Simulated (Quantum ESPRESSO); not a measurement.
# BaCoSO: parallel and opposed starts, part 3 of 3

A self-consistent run ends on one state, which hangs on the start. Several orders of BaCoSO are started in Quantum ESPRESSO and their energies compared.

Quantum ESPRESSO 7.5; PBE with U = 3.5 eV on Co d (ortho-atomic projectors); plane waves with GBRV 1.5 PBE potentials, no spin-orbit coupling.

So far, largest spin moment in the atom's sphere (μB): step 2 (run 1, typed as ferro ++) 2.41; step 3 (start 2: antiferro +−) 2.28; step 4 (run 3, typed as antiferro q=(0,1/2,0) +−−+) 2.39; step 5 (run 4, typed as antiferro q=(0,1/2,0) +−+−) 2.34.

### Step 6. Run 5, typed as antiferro q=(0,0,1/2) +−+−

The cell is doubled to 16 atoms to hold this order.

pw.in

```
&CONTROL
  calculation = 'scf'
  prefix = 'pwscf'
  outdir = './tmp'
  pseudo_dir = './pseudo'
  disk_io = 'nowf'
/
&SYSTEM
  ibrav = 0
  celldm(1) = 8
  nat = 16
  ntyp = 5
  ecutwfc = 40
  ecutrho = 280
  nbnd = 98
  occupations = 'smearing'
  smearing = 'fd'
  degauss = 0.00367493
  nspin = 2
  starting_magnetization(1) = 0
  starting_magnetization(2) = 0.1765
  starting_magnetization(3) = -0.1765
  starting_magnetization(4) = 0
  starting_magnetization(5) = 0
/
&ELECTRONS
  conv_thr = 3.2d-08
  electron_maxstep = 150
  mixing_beta = 0.3
/
ATOMIC_SPECIES
Ba    137.3270 ba_pbe_v1.uspp.F.UPF
Co1    58.9332 co_pbe_v1.2.uspp.F.UPF
Co2    58.9332 co_pbe_v1.2.uspp.F.UPF
S      32.0600 s_pbe_v1.4.uspp.F.UPF
O      15.9990 o_pbe_v1.2.uspp.F.UPF
CELL_PARAMETERS alat
   0.4766149123648   -1.5252208681147    0.0000000000000
   0.4766149123648    1.5252208681147    0.0000000000000
   0.0000000000000    0.0000000000000    2.9194114337686
ATOMIC_POSITIONS crystal
Ba      0.6136220000    0.3863780000    0.1250000000
Ba      0.6136220000    0.3863780000    0.6250000000
Ba      0.3863780000    0.6136220000    0.3750000000
Ba      0.3863780000    0.6136220000    0.8750000000
Co1     0.9056390000    0.0943610000    0.1250000000
Co2     0.9056390000    0.0943610000    0.6250000000
Co1     0.0943610000    0.9056390000    0.3750000000
Co2     0.0943610000    0.9056390000    0.8750000000
S       0.3095670000    0.6904330000    0.1250000000
S       0.3095670000    0.6904330000    0.6250000000
S       0.6904330000    0.3095670000    0.3750000000
S       0.6904330000    0.3095670000    0.8750000000
O       0.0000000000    0.0000000000    0.2500000000
O       0.0000000000    0.0000000000    0.7500000000
O       0.0000000000    0.0000000000    0.0000000000
O       0.0000000000    0.0000000000    0.5000000000
K_POINTS automatic
6 6 2 0 0 0
HUBBARD {ortho-atomic}
U Co1-3d 3.5000
U Co2-3d 3.5000
```

The run is started by

```sh
$ OMP_NUM_THREADS=1 mpirun -n 8 pw.x -nk 8 -in pw.in > pw.out
```

The log of the run:

```text
     [... lines left out ...]
Program PWSCF v.7.5 starts
     [... lines left out ...]
     number of atoms/cell      =           16
     [... lines left out ...]
     number of electrons       =       156.00
     number of Kohn-Sham states=           98
     kinetic-energy cutoff     =      40.0000  Ry
     charge density cutoff     =     280.0000  Ry
     scf convergence threshold =      3.2E-08
     [... lines left out ...]
      4 Sym. Ops., with inversion, found ( 2 have fractional translation)
     [... lines left out ...]
     number of k points=    26  Fermi-Dirac smearing, width (Ry)=  0.0037
     [... lines left out ...]
     iteration # 58     ecut=    40.00 Ry     beta= 0.30
     [... lines left out ...]
[key lines of the parts left out:]
total energy              =   -1701.22367197 Ry
total magnetization       =     0.01 Bohr mag/cell
```

Wall time 24 min (8 MPI ranks of Arm Neoverse V1, shared host); peak memory 3.9 GiB.

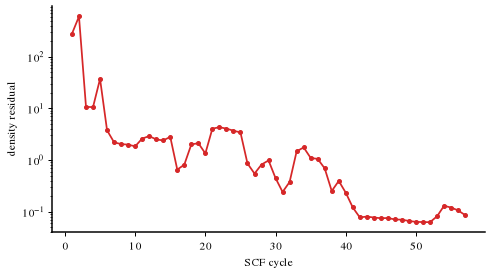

Residual by cycle in this run.

The run was cut off at its time limit.

After 57 cycles the residual stands at 0.086.

### Step 7. Start 6: antiferro q=(0,1/2,1/2) +−+−

The cell is doubled to 16 atoms to hold this order.

pw.in

```
&CONTROL
  calculation = 'scf'
  prefix = 'pwscf'
  outdir = './tmp'
  pseudo_dir = './pseudo'
  disk_io = 'nowf'
/
&SYSTEM
  ibrav = 0
  celldm(1) = 8
  nat = 16
  ntyp = 5
  ecutwfc = 40
  ecutrho = 280
  nbnd = 98
  occupations = 'smearing'
  smearing = 'fd'
  degauss = 0.00367493
  nspin = 2
  starting_magnetization(1) = 0
  starting_magnetization(2) = 0.1765
  starting_magnetization(3) = -0.1765
  starting_magnetization(4) = 0
  starting_magnetization(5) = 0
/
&ELECTRONS
  conv_thr = 3.2d-08
  electron_maxstep = 150
  mixing_beta = 0.3
/
ATOMIC_SPECIES
Ba    137.3270 ba_pbe_v1.uspp.F.UPF
Co1    58.9332 co_pbe_v1.2.uspp.F.UPF
Co2    58.9332 co_pbe_v1.2.uspp.F.UPF
S      32.0600 s_pbe_v1.4.uspp.F.UPF
O      15.9990 o_pbe_v1.2.uspp.F.UPF
CELL_PARAMETERS alat
   0.4766149123648   -1.5252208681147    0.0000000000000
   0.9532298247297    3.0504417362294    0.0000000000000
   0.4766149123648    1.5252208681147    1.4597057168843
ATOMIC_POSITIONS crystal
Ba      0.6136220000    0.0681890000    0.2500000000
Ba      0.6136220000    0.5681890000    0.2500000000
Ba      0.3863780000    0.9318110000    0.7500000000
Ba      0.3863780000    0.4318110000    0.7500000000
Co1     0.9056390000    0.9221805000    0.2500000000
Co2     0.9056390000    0.4221805000    0.2500000000
Co1     0.0943610000    0.0778195000    0.7500000000
Co2     0.0943610000    0.5778195000    0.7500000000
S       0.3095670000    0.2202165000    0.2500000000
S       0.3095670000    0.7202165000    0.2500000000
S       0.6904330000    0.7797835000    0.7500000000
S       0.6904330000    0.2797835000    0.7500000000
O       0.0000000000    0.7500000000    0.5000000000
O       0.0000000000    0.2500000000    0.5000000000
O       0.0000000000    0.0000000000    0.0000000000
O       0.0000000000    0.5000000000    0.0000000000
K_POINTS automatic
6 4 4 0 0 0
HUBBARD {ortho-atomic}
U Co1-3d 3.5000
U Co2-3d 3.5000
```

The log of the run:

```text
     [... lines left out ...]
Program PWSCF v.7.5 starts
     [... lines left out ...]
     number of atoms/cell      =           16
     [... lines left out ...]
     number of electrons       =       156.00
     number of Kohn-Sham states=           98
     kinetic-energy cutoff     =      40.0000  Ry
     charge density cutoff     =     280.0000  Ry
     scf convergence threshold =      3.2E-08
     [... lines left out ...]
      2 Sym. Ops., with inversion, found
     [... lines left out ...]
     number of k points=    52  Fermi-Dirac smearing, width (Ry)=  0.0037
     [... lines left out ...]
     iteration # 12     ecut=    40.00 Ry     beta= 0.30
     [... lines left out ...]
[key lines of the parts left out:]
total energy              =   -1701.42596268 Ry
total magnetization       =     0.00 Bohr mag/cell
```

It took 13 min on 8 MPI ranks; peak memory 5.6 GiB.

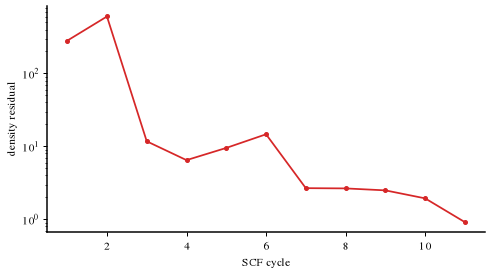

Residual by cycle in this run.

The run was cut off at its time limit.

After 11 cycles the residual stands at 0.92.

### Step 8. Energies of the orders

An order is kept where moments of 0.15 μB or more survive with the typed signs; meshes match where a doubled cell samples the same k points as the first cell.

Orders:

```csv
start,final state,typed order kept,energy over the lowest (meV a seeded atom),largest site moment (μB),net moment (μB a cell of the first run),mesh matched,CPU time (s)
ferro ++,ferromagnetic,yes,84.23,2.413,6,yes,1359
antiferro +-,antiferromagnetic,yes,757.1,2.277,8.43e-4,yes,2628
"antiferro q=(0,1/2,0) +--+",antiferromagnetic,yes,62.56,2.389,0,yes,7111
"antiferro q=(0,1/2,0) +-+-",antiferromagnetic,yes,0,2.34,0,yes,7234
```

### Step 9. Fillings of the first corrected shells

| start | type | spin | occupation numbers |
| --- | --- | --- | --- |
| ferro ++ | Co | up | 0.982 0.983 0.987 0.994 0.994 |
| ferro ++ | Co | down | 0.132 0.133 0.138 0.971 0.979 |
| ferro ++ | Co | up | 0.982 0.983 0.987 0.994 0.994 |
| ferro ++ | Co | down | 0.132 0.133 0.138 0.971 0.979 |
| antiferro +- | Co1 | up | 0.976 0.976 0.981 0.990 0.992 |
| antiferro +- | Co1 | down | 0.133 0.144 0.448 0.776 0.970 |
| antiferro +- | Co2 | up | 0.133 0.144 0.447 0.776 0.970 |
| antiferro +- | Co2 | down | 0.976 0.976 0.981 0.990 0.992 |
| antiferro q=(0,1/2,0) +--+ | Co1 | up | 0.981 0.982 0.985 0.993 0.993 |
| antiferro q=(0,1/2,0) +--+ | Co1 | down | 0.132 0.136 0.145 0.975 0.981 |
| antiferro q=(0,1/2,0) +--+ | Co2 | up | 0.132 0.136 0.145 0.975 0.981 |
| antiferro q=(0,1/2,0) +--+ | Co2 | down | 0.981 0.982 0.985 0.993 0.993 |
| antiferro q=(0,1/2,0) +-+- | Co1 | up | 0.979 0.980 0.984 0.991 0.992 |
| antiferro q=(0,1/2,0) +-+- | Co1 | down | 0.140 0.147 0.158 0.975 0.984 |
| antiferro q=(0,1/2,0) +-+- | Co2 | up | 0.140 0.147 0.158 0.975 0.984 |
| antiferro q=(0,1/2,0) +-+- | Co2 | down | 0.979 0.980 0.984 0.991 0.992 |

### Step 10. What came out

| Item | Value |
| --- | --- |
| moments, largest by run | 2.41, 2.28, 2.39, 2.34 μB |
| spread of the energies of the runs with moments | 757 meV a seeded atom |

**Reading.** Under a U these runs seem to end in unlike orbital states: the fillings of their corrected shells differ, or their energies lie too far apart for exchange alone. The differences are then no exchange energies, and the ranking says little of the magnetic order. Seeding all runs from one set of occupation matrices is the usual remedy.

[Logs and program files are shortened in this print: banners, set-up blocks, solver, clock and traceback lines can be left out without a mark of their own.]

[Logs are printed without paths, hosts, clocks, repeated set-up lines and the standing remarks that a program may print on its own settings, such as how far it seeks lower states.]

[Hosts, paths, dates, database ids (printed as entryN), source tags and the programs' standing remarks are cut or masked in the printed files.]

[Where a cell is said to come from a database of computed structures, the database is the Materials Project.]
